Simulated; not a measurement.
# LiTaO3 (R3c): Te_Ta, q = −1

One charge state (−1) of a substitutional impurity in LiTaO3 (R3c), run in a cell of 80 host atoms with 1 Ta taken out and 1 Te put in.

Calculated with an electronic-structure code; plane-wave PAW DFT, PBEsol; relaxation and single points of a defect supercell at fixed charge in a uniform background.

### Step 1. Set-up

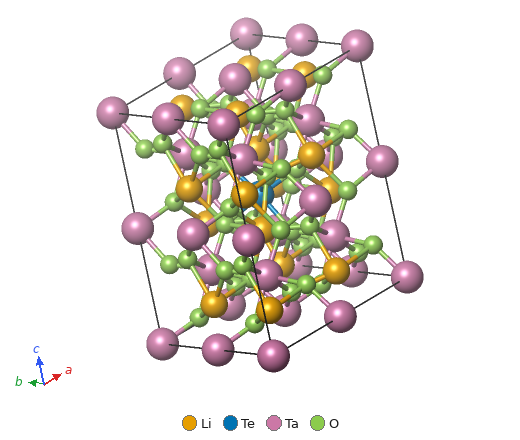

Start, viewed slightly off an axis; lithium orange, tellurium blue, tantalum pink, oxygen green. Bonds to atoms that aren't drawn are left out. Some periodic images of atoms are drawn too.

The cell holds 80 atoms: 16 Li, 1 Te, 15 Ta and 48 O. Cell: a = 10.934 Å, b = 10.934 Å, c = 10.934 Å, α = 56.1°, β = 56.1°, γ = 56.1°. It derives from LiTaO3 (space group R3c). Nearest the centre at fractional (0.500, 0.500, 0.500): Te3 at 0.00 Å, O68 at 1.92 Å, O56 at 1.92 Å, O37 at 1.92 Å, O30 at 2.06 Å, O49 at 2.06 Å, O15 at 2.06 Å, Li2 at 2.99 Å. The cell carries charge −1.

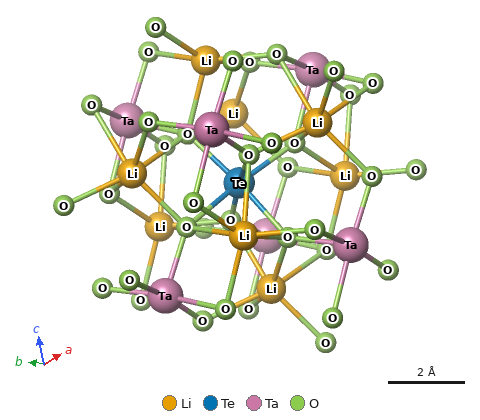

The atoms within 5 Å of the centre.

As a file:

```xyz
80
Lattice="5.1392 2.9671 9.1830 -5.1392 2.9671 9.1830 0.0000 -5.9342 9.1830" Properties=species:S:1:pos:R:3 pbc="T T T"
Li    0.0000    0.0000    3.8900
Li    0.0000    0.0000   10.7772
Te    0.0000    0.0000   13.7634
Ta    0.0000    0.0000    6.8761
O     0.6359    1.5305    7.8359
O    -0.9262    1.2690    5.5401
O     1.5621    0.1676    5.5401
O    -0.6359   -1.4367    5.5401
O    -1.6434   -0.2145    7.8359
O     1.0075   -1.3160    7.8359
Li    0.0000   -2.9671    8.4815
Li    0.0000   -2.9671   15.3687
Ta    0.0000   -2.9671   18.3549
Ta    0.0000   -2.9671   11.4676
O     0.6359   -1.4367   12.4274
O    -0.9262   -1.6981   10.1316
O     1.5621   -2.7995   10.1316
O    -0.6359   -4.4038   10.1316
O    -1.6434   -3.1816   12.4274
O     1.0075   -4.2831   12.4274
Li   -2.5696    1.4836    8.4815
Li   -2.5696    1.4836   15.3687
Ta   -2.5696    1.4836   18.3549
Ta   -2.5696    1.4836   11.4676
O    -1.9337    3.0140   12.4274
O    -3.4958    2.7526   10.1316
O    -1.0075    1.6512   10.1316
O    -3.2055    0.0469   10.1316
O    -4.2130    1.2690   12.4274
O    -1.5621    0.1676   12.4274
Li   -2.5696   -1.4836   13.0730
Li   -2.5696   -1.4836   19.9602
Ta   -2.5696   -1.4836   22.9464
Ta   -2.5696   -1.4836   16.0591
O    -1.9337    0.0469   17.0189
O    -3.4958   -0.2145   14.7231
O    -1.0075   -1.3160   14.7231
O    -3.2055   -2.9202   14.7231
O    -4.2130   -1.6981   17.0189
O    -1.5621   -2.7995   17.0189
Li    2.5696    1.4836    8.4815
Li    2.5696    1.4836   15.3687
Ta    2.5696    1.4836   18.3549
Ta    2.5696    1.4836   11.4676
O     3.2055    3.0140   12.4274
O     1.6434    2.7526   10.1316
O     4.1317    1.6512   10.1316
O     1.9337    0.0469   10.1316
O     0.9262    1.2690   12.4274
O     3.5771    0.1676   12.4274
Li    2.5696   -1.4836   13.0730
Li    2.5696   -1.4836   19.9602
Ta    2.5696   -1.4836   22.9464
Ta    2.5696   -1.4836   16.0591
O     3.2055    0.0469   17.0189
O     1.6434   -0.2145   14.7231
O     4.1317   -1.3160   14.7231
O     1.9337   -2.9202   14.7231
O     0.9262   -1.6981   17.0189
O     3.5771   -2.7995   17.0189
Li    0.0000    2.9671   13.0730
Li    0.0000    2.9671   19.9602
Ta    0.0000    2.9671   22.9464
Ta    0.0000    2.9671   16.0591
O     0.6359    4.4976   17.0189
O    -0.9262    4.2362   14.7231
O     1.5621    3.1347   14.7231
O    -0.6359    1.5305   14.7231
O    -1.6434    2.7526   17.0189
O     1.0075    1.6512   17.0189
Li    0.0000    0.0000   17.6645
Li    0.0000    0.0000   24.5517
Ta    0.0000    0.0000   27.5379
Ta    0.0000    0.0000   20.6506
O     0.6359    1.5305   21.6104
O    -0.9262    1.2690   19.3146
O     1.5621    0.1676   19.3146
O    -0.6359   -1.4367   19.3146
O    -1.6434   -0.2145   21.6104
O     1.0075   -1.3160   21.6104
```

Known beforehand: the electronic dielectric constant, (5.06, 5.06, 5.17), and the static one, (42.66, 42.66, 37.55), from a response run on this crystal (DFPT, PBEsol) at that run's own cell.

The cell's shortest repeat is 10.3 Å.

### Step 2. Relaxation, PBEsol

Each atom starts 0.05 Å or so off its site in a random direction: a symmetric start keeps its symmetry, and would miss off-centre moves and Jahn–Teller distortions. Forces are taken at one point at (¼, ¼, ¼). The cell holds 1 electron more than the neutral one, with a uniform background that keeps it neutral on the whole.

The input, qm1.relax/input.yaml:

```yaml
crystal:
  lattice:
    - [2.56960308, 1.48356101, 4.59149847]
    - [-2.56960308, 1.48356101, 4.59149847]
    - [0.0, -2.96712207, 4.59149845]
  atoms:
    - { symbol: Li, position: [0.28240328, 0.28240328, 0.28240328] }
    - { symbol: Li, position: [0.78240328, 0.78240328, 0.78240328] }
    - { symbol: Ta, position: [0.99919127, 0.99919127, 0.99919127] }
    - { symbol: Ta, position: [0.49919127, 0.49919127, 0.49919127] }
    - { symbol: O, position: [0.86454189, 0.61706691, 0.22499564] }
    - { symbol: O, position: [0.36454189, 0.72499564, 0.11706691] }
    - { symbol: O, position: [0.72499564, 0.11706691, 0.36454189] }
    - { symbol: O, position: [0.11706691, 0.36454189, 0.72499564] }
    - { symbol: O, position: [0.22499564, 0.86454189, 0.61706691] }
    - { symbol: O, position: [0.61706691, 0.22499564, 0.86454189] }
  supercell: [2, 2, 2]
  defects: [{ substitution: { at: 2, symbol: Te } }]
total_charge: -1
basis:
  ecutwfc: 420
  xc_grid: 2
hamiltonian:
  xc: pbesol
kpoints:
  mp_grid: { grid: [1, 1, 1], shift: [0.25, 0.25, 0.25] }
scf:
  occupations: { method: fixed }
  max_iter: 80
output:
  forces: true
  charged_corrections:
    epsilon: [5.06, 5.06, 5.17]
    static_epsilon: [42.66, 42.66, 37.55]
relax:
  f_tol: 0.02
  max_steps: 80
  random_displacement: { amplitude: 0.05, seed: 5653 }
checkpoint:
  write: "../qm1.relax.run"
  compress: false
  write_wavefunctions: true
  write_every: 100000
```

On the command line:

```console
dft run input.yaml --threads 4 --pin off --max-ram 7536MiB --backend cpu --events-out ev --progress --plain --runs-dir out
```

Numbers of over 12 decimals in the logs are rounded to 6 here.

Log:

```text
[... repeated set-up lines and file paths are left out, and long positions are rounded to six places ...]
Engine: dft, aarch64-unknown-linux-gnu
Pseudopotentials: kind: paw
Pseudopotential: Li, paw, valence charge 3, recommended cutoff 420 eV (normal), Li.paw
Pseudopotential: Te, paw, valence charge 16, recommended cutoff 420 eV (normal), Te.paw
Pseudopotential: Ta, paw, valence charge 13, recommended cutoff 420 eV (normal), Ta.paw
Pseudopotential: O, paw, valence charge 6, recommended cutoff 420 eV (normal), O.paw
Functional definition: PBEsol
  exchange = pbesol_x
  correlation = pbesol_c
Crystal: 80 atoms, lattice volume = 840.170 Å³
Basis set: ecut = 420 eV, 16399 PW (Γ), exchange–correlation on 150×150×150 points (8 copies of the dense FFT grid, shifted against one another)
Bands: 354, of which v1, the nominal top of the filled ones, is band 274 counted from 1 (273 counted from 0)
Symmetry: 1 space group operations
k-points: 1
Non-local potential: Li, projectors of the file, l = 0: 3, l = 1: 2, l = 2: 1
Non-local potential: Te, projectors of the file, l = 0: 2, l = 1: 2, l = 2: 2, l = 3: 2
Non-local potential: Ta, projectors of the file, l = 0: 3, l = 1: 2, l = 2: 2, l = 3: 1
Non-local potential: O, projectors of the file, l = 0: 2, l = 1: 2, l = 2: 1
PAW form: soft (Blöchl's): semilocal exchange-correlation on the pseudo side does not see the compensation charge
PAW frozen core: Te, regenerated for the run's functional, and the local potential with it (the file was generated under x = pbe(κ = 0.804, μ = 0.219515), c = pbe(β = 0.066725))
PAW frozen core: Ta, regenerated for the run's functional, and the local potential with it (the file was generated under x = pbe(κ = 0.804, μ = 0.219515), c = pbe(β = 0.066725))
PAW frozen core: O, regenerated for the run's functional, and the local potential with it (the file was generated under x = pbe(κ = 0.804, μ = 0.219515), c = pbe(β = 0.066725))
PAW one-centre angular grid: Li, 110 points (default); XC on 64 Gauss nodes
PAW one-centre angular grid: Te, 590 points (default); XC on 64 Gauss nodes
PAW one-centre angular grid: Ta, 590 points (default); XC on 64 Gauss nodes
PAW one-centre angular grid: O, 110 points (default); XC on 64 Gauss nodes
Initial density: superposition of atomic densities (neutral atoms scaled as one to the charged cell's electrons: chi_scale 0, normalization atom), corrected by the library's trained network
Initial wavefunctions: pseudopotential atomic-orbital guess
Functional: x = pbesol(κ = 0.804, μ = 0.123457), c = pbesol(β = 0.046)
SCF iter   1: F=—  HF=-184246.694099 eV  |F-HF|=—  |Δ(HF+E_count)|=         —  Δρ=2.26e-2  dr2=4.99e0  ethr=1.77e-3  ⟨swp⟩=5.0  Hψ=1079  notcnv=0  defer=77
preconditioner: auto → Resta (q_TF=auto, 2.541 Å⁻¹)  ε∞=5.0  [insulator: Δε(μ)=1.002 eV  Ē_g=12.569 eV  n_scr=234 (ndim 8)  ℏωp=25.2 eV  f_vac=0.019  ε∞_Penn≈5.0]
SCF iter   2: F=—  HF=-184245.573097 eV  |F-HF|=—  |Δ(HF+E_count)|=    1.12e0  Δρ=7.21e-3  dr2=4.52e-1  ethr=9.10e-4  ⟨swp⟩=2.0  Hψ=512  notcnv=0  defer=75
SCF iter   3: F=—  HF=-184245.475953 eV  |F-HF|=—  |Δ(HF+E_count)|=   9.71e-2  Δρ=2.96e-3  dr2=1.19e-1  ethr=8.24e-5  ⟨swp⟩=2.0  Hψ=512  notcnv=0  defer=78
SCF iter   4: F=—  HF=-184245.446073 eV  |F-HF|=—  |Δ(HF+E_count)|=   2.99e-2  Δρ=1.13e-3  dr2=1.50e-2  ethr=2.17e-5  ⟨swp⟩=4.0  Hψ=527  notcnv=0  defer=78
SCF iter   5: F=—  HF=-184245.442761 eV  |F-HF|=—  |Δ(HF+E_count)|=   3.31e-3  Δρ=6.45e-4  dr2=4.41e-3  ethr=2.74e-6  ⟨swp⟩=3.0  Hψ=476  notcnv=0  defer=78
SCF iter   6: F=—  HF=-184245.442079 eV  |F-HF|=—  |Δ(HF+E_count)|=   6.82e-4  Δρ=1.65e-4  dr2=3.01e-4  ethr=8.04e-7  ⟨swp⟩=2.0  Hψ=505  notcnv=0  defer=78
SCF iter   7: F=—  HF=-184245.442071 eV  |F-HF|=—  |Δ(HF+E_count)|=   8.29e-6  Δρ=6.85e-5  dr2=5.25e-5  ethr=5.49e-8  ⟨swp⟩=2.0  Hψ=472  notcnv=0  defer=78
SCF iter   8: F=—  HF=-184245.442073 eV  |F-HF|=—  |Δ(HF+E_count)|=   1.53e-6  Δρ=4.71e-5  dr2=1.84e-5  ethr=1.82e-9  ⟨swp⟩=5.0  Hψ=1096  notcnv=0
SCF iter   9: F=-184245.442071 eV  HF=-184245.442070 eV  |F-HF|=2.76e-7  |Δ(HF+E_count)|=   2.25e-6  Δρ=8.97e-6  dr2=6.34e-7  ethr=1.82e-9  ⟨swp⟩=4.0  Hψ=970  notcnv=0
SCF 1 converged in 9 iterations: F = -184245.442071 eV  dr2 = 6.34e-7
  greatest PAW one-centre occupation: 1.000 electrons in one spin orbital (limit 2), on the Ta atom at site 42 (counted from 0), in its partial waves of l = 0
relax step   1: F+E_penalty+E_count = -184245.44207064 eV  Δ(F+E_penalty+E_count) = +0.000e0 eV  max|allowed force component| = 2.943e0 eV/Å  Δτ_max = 0.0000 Å  (9 SCF iters, dr2 threshold 1.00e-5 eV, accepted)
[... the SCF cycles and remarks between the steps are left out from here to the last step ...]
relax step   2: F+E_penalty+E_count = -184247.75918515 eV  Δ(F+E_penalty+E_count) = -2.317e0 eV  max|allowed force component| = 1.339e0 eV/Å  Δτ_max = 0.1594 Å  (6 SCF iters, dr2 threshold 1.00e-4 eV, accepted)
relax step   3: F+E_penalty+E_count = -184247.53234569 eV  Δ(F+E_penalty+E_count) = +2.268e-1 eV  max|allowed force component| = 1.494e0 eV/Å  Δτ_max = 0.2000 Å  (7 SCF iters, dr2 threshold 1.00e-4 eV, rejected (line search))
relax step   4: F+E_penalty+E_count = -184248.21934928 eV  Δ(F+E_penalty+E_count) = -4.602e-1 eV  max|allowed force component| = 6.266e-1 eV/Å  Δτ_max = 0.1000 Å  (10 SCF iters, accepted)
relax step   5: F+E_penalty+E_count = -184248.26185117 eV  Δ(F+E_penalty+E_count) = -4.250e-2 eV  max|allowed force component| = 4.868e-1 eV/Å  Δτ_max = 0.1000 Å  (6 SCF iters, dr2 threshold 8.13e-5 eV, accepted)
relax step   6: F+E_penalty+E_count = -184248.28943597 eV  Δ(F+E_penalty+E_count) = -2.758e-2 eV  max|allowed force component| = 1.061e-1 eV/Å  Δτ_max = 0.0536 Å  (5 SCF iters, dr2 threshold 5.19e-5 eV, accepted)
relax step   7: F+E_penalty+E_count = -184248.29555381 eV  Δ(F+E_penalty+E_count) = -6.118e-3 eV  max|allowed force component| = 6.356e-2 eV/Å  Δτ_max = 0.0192 Å  (7 SCF iters, dr2 threshold 7.03e-7 eV, accepted)
relax step   8: F+E_penalty+E_count = -184248.29653927 eV  Δ(F+E_penalty+E_count) = -9.855e-4 eV  max|allowed force component| = 5.685e-2 eV/Å  Δτ_max = 0.0299 Å  (9 SCF iters, accepted)
relax step   9: F+E_penalty+E_count = -184248.29935398 eV  Δ(F+E_penalty+E_count) = -2.815e-3 eV  max|allowed force component| = 1.951e-2 eV/Å  Δτ_max = 0.0157 Å  (6 SCF iters, dr2 threshold 1.16e-6 eV, accepted)
iter 1 solved again at ethr=6.27e-11 eV; its pass at ethr=3.10e-3 eV (dr2=3.43e-7 eV) is discarded
SCF iter   1: F=—  HF=-184248.299347 eV  |F-HF|=—  |Δ(HF+E_count)|=         —  Δρ=6.37e-6  dr2=3.43e-7  ethr=6.27e-11  ⟨swp⟩=1.0  Hψ=811  notcnv=0  defer=74
SCF iter   2: F=—  HF=-184248.299354 eV  |F-HF|=—  |Δ(HF+E_count)|=   7.50e-6  Δρ=3.72e-6  dr2=1.36e-7  ethr=6.27e-11  ⟨swp⟩=2.0  Hψ=539  notcnv=0  defer=74
SCF iter   3: F=-184248.299354 eV  HF=-184248.299354 eV  |F-HF|=8.88e-9  |Δ(HF+E_count)|=   5.56e-8  Δρ=2.27e-6  dr2=5.85e-8  ethr=1.82e-11  ⟨swp⟩=3.0  Hψ=890  notcnv=0
SCF 10 converged in 3 iterations: F = -184248.299354 eV  dr2 = 5.85e-8
relax step  10: F+E_penalty+E_count = -184248.29935406 eV  Δ(F+E_penalty+E_count) = -8.065e-8 eV  max|allowed force component| = 1.951e-2 eV/Å  Δτ_max = 0.0000 Å  (3 SCF iters, accepted)
NSCF: frozen V_eff on 1 k-points
the band table was solved once a step of the walk had ended and its energy, with any forces and stress, was formed, with the checks that follow a solve (1519 applications of the Hamiltonian). They found nothing against the state; [...]
SCF converged after 3 iterations
Free energy (F): -184248.299354 eV
Harris-Foulkes:  -184248.299354 eV  (|F-HF|=8.88e-9)
Internal energy: -184248.299354 eV  (E = F + TS)
E sigma→0 (E₀):  -184248.299354 eV
Fermi energy:    9.356690 eV
--- Per-component energies (eV) ---
  E_band       = -4705.797625
  E_kinetic    = 14419.546729
  E_local      = -31845.823946  (includes V_loc(G=0)·N_el)
  E_nonlocal   = 1741.436472
  E_hartree    = 11439.455812
  E_xc         = -7054.469791
  E_vxc        = -7880.903510  (∫ρ·V_xc dr)
  E_paw        = -136309.516505  (= ΣΔE_a)
  E_vpaw       = -4019.085463  (= ΣTr[D̂ρ^β])
  E_aug_tail   = 0.120902  (compensation charges beyond the density's cutoff)
  E_ewald      = -36644.322359
  E_core_change = 5.273332  (= ΣΔE_core)
  E_smearing   = -0.000000  (= −TS)
  E_closure    = 0.000000  (closes the sum)
  E_deformation_potential = -18.121092  (in the stress; not in F)
  Σ components = -184248.299354   (vs F -184248.299354, Δ=0.00e0)
--- Forces (eV/Å), atoms counted from 1 ---
  atom   1  Li     0.00028311    -0.00077019     0.00341666
  atom   2  Li     0.00091946     0.00070978     0.00584163
  atom   3  Te     0.01906868    -0.00567086     0.00839854
  [... 11 atoms left out ...]
  atom  15  O     -0.00706077    -0.00433839    -0.00101095
  [... 14 atoms left out ...]
  atom  30  O     -0.00775090     0.00206493    -0.00456035
  [... 6 atoms left out ...]
  atom  37  O      0.01058354     0.00325505    -0.00030575
  [... 11 atoms left out ...]
  atom  49  O      0.00945164     0.00189690     0.00064244
  [... 1 atom left out ...]
  atom  51  Li     0.00147641     0.00565317     0.00200254
  [... 4 atoms left out ...]
  atom  56  O     -0.01552711     0.00594790    -0.00250408
  [... 4 atoms left out ...]
  atom  61  Li    -0.00190113    -0.00127095     0.00226074
  [... 6 atoms left out ...]
  atom  68  O     -0.00053347    -0.00208347     0.00145135
  [... 12 atoms left out ...]
  max |Σ_I F_I| component: 3.44e-5 eV/Å
--- Charged-cell corrections in eV (Makov–Payne, q = -1.000 e, ε = [42.660, 42.660, 37.550]) ---
  F (periodic)     = -184248.299354  (uncorrected; the corrections below are reported, never added to it)
  E_corr1          = +0.053693  (monopole, q²α_M/2ε̄L, of the cell on which ε is isotropic)
  F Makov-Payne    = -184248.245661  (F + E_corr1; no measured alignment; for a localised charge, not one spread in a band: unchecked)
  no potential alignment in this run, which stands beside a crystal: run the host's input off dft write-host-input, and read the two finished runs by dft place-levels (neither reads a slab, a wire or a sheet, whose cell leaves a vacuum)
--- Band table (eV) ---
  k-point 0: bands = ["-59.2177", "-59.2160", "-59.1617", "-59.1611", [... 346 left out ...] "18.0832", "18.1367", "18.2055", "18.2385"]
--- Relaxed structure (10 steps of the walk, 9 accepted, 0 SCFs on fresh bases) ---
  F+E_penalty+E_count = -184248.29935406 eV   max|allowed force component| = 1.951e-2 eV/Å
  atoms:
    - { symbol: Li, position: [0.140422, 0.141806, 0.140844] }
    - { symbol: Li, position: [0.392201, 0.393450, 0.392546] }
    - { symbol: Te, position: [0.500371, 0.502075, 0.500496] }
    [... 11 atoms left out ...]
    - { symbol: O, position: [0.437795, 0.288390, 0.616716] }
    [... 14 atoms left out ...]
    - { symbol: O, position: [0.287714, 0.617607, 0.438011] }
    [... 6 atoms left out ...]
    - { symbol: O, position: [0.352482, 0.555624, 0.700235] }
    [... 11 atoms left out ...]
    - { symbol: O, position: [0.616187, 0.439160, 0.287606] }
    [... 1 atom left out ...]
    - { symbol: Li, position: [0.644372, 0.139488, 0.641531] }
    [... 4 atoms left out ...]
    - { symbol: O, position: [0.700357, 0.353992, 0.554380] }
    [... 4 atoms left out ...]
    - { symbol: Li, position: [0.641140, 0.645838, 0.138192] }
    [... 6 atoms left out ...]
    - { symbol: O, position: [0.553789, 0.701339, 0.353358] }
    [... 12 atoms left out ...]
```

Run time: 2.6 min. Hardware: 4 threads of Arm Neoverse V1, shared host; peak memory 2 GiB; 9.8 min of CPU time.

The steps of the relaxation:

```csv
step,energy less that of the first step (eV),largest force component (eV/Å)
1,0.0000,2.9427
2,-2.3171,1.3390
3,-2.0903,1.4936
4,-2.7773,0.6266
5,-2.8198,0.4868
6,-2.8474,0.1061
7,-2.8535,0.0636
8,-2.8545,0.0568
9,-2.8573,0.0195
10,-2.8573,0.0195
```

Relaxation step 3 was tried and not accepted.

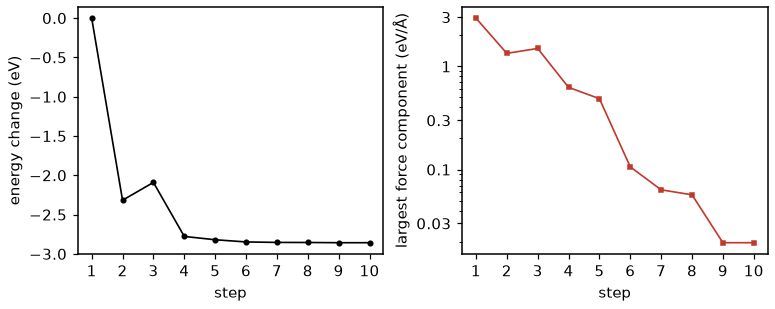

Energy and largest force along the relaxation.

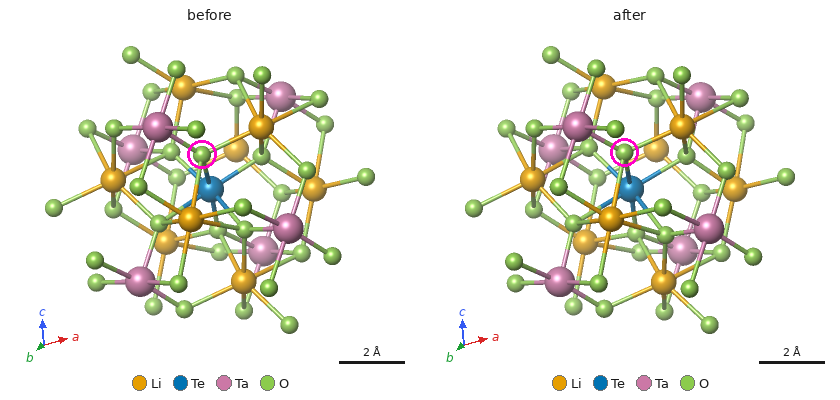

Before and after: the atoms that start within 5 Å of the centre. O15, which moves most, is ringed if it is among them.

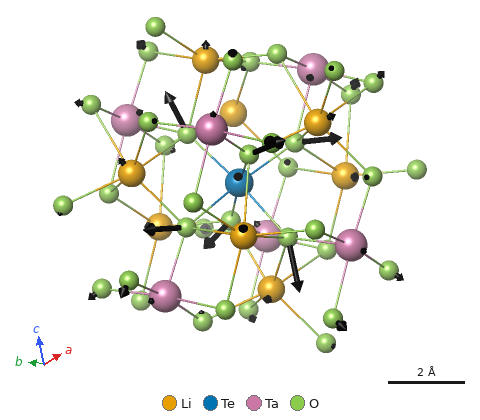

Displacements in the relaxation from the typed sites near the centre, exaggerated, the mean shift taken out; the longest in the cell stands for 0.18 Å.

The atoms that moved most (Å, from the sites as typed, ahead of the random displacement, the mean shift of all atoms taken out):

```csv
atom,dx,dy,dz,length
O15,0.139,-0.070,-0.100,0.185
O49,-0.009,0.154,-0.099,0.183
O30,-0.126,-0.082,-0.096,0.179
O56,0.144,0.051,0.046,0.159
O68,-0.115,0.095,0.043,0.156
O37,-0.029,-0.147,0.042,0.155
O17,0.000,-0.034,-0.051,0.062
O46,0.030,0.018,-0.050,0.061
```

The largest force component ends at 0.0195 eV/Å, within the tolerance of 0.02 eV/Å. The energy fell by 2.86 eV, counted from the randomly displaced start.

Neighbours of Te3 at the end:

```csv
atom,distance (Å)
O68,2.033
O37,2.038
O56,2.042
O30,2.236
O49,2.240
O15,2.245
Li2,2.982
Li31,3.076
Li61,3.078
Li51,3.081
```

(Part 1 of 2 ends here.)

[Logs are printed without paths, hosts, clocks, repeated set-up lines and the standing remarks that a program may print on its own settings, such as how far it seeks lower states.]

[Hosts, paths, dates, database ids (printed as entryN), source tags and the programs' standing remarks are cut or masked in the printed files.]

[A defect's name tells the site on which it was built; relaxed atoms can leave that site.]

[For some hosts the program warned that the k-mesh of the response run may be too coarse for force constants and the static dielectric constant; such warnings are not shown here.]
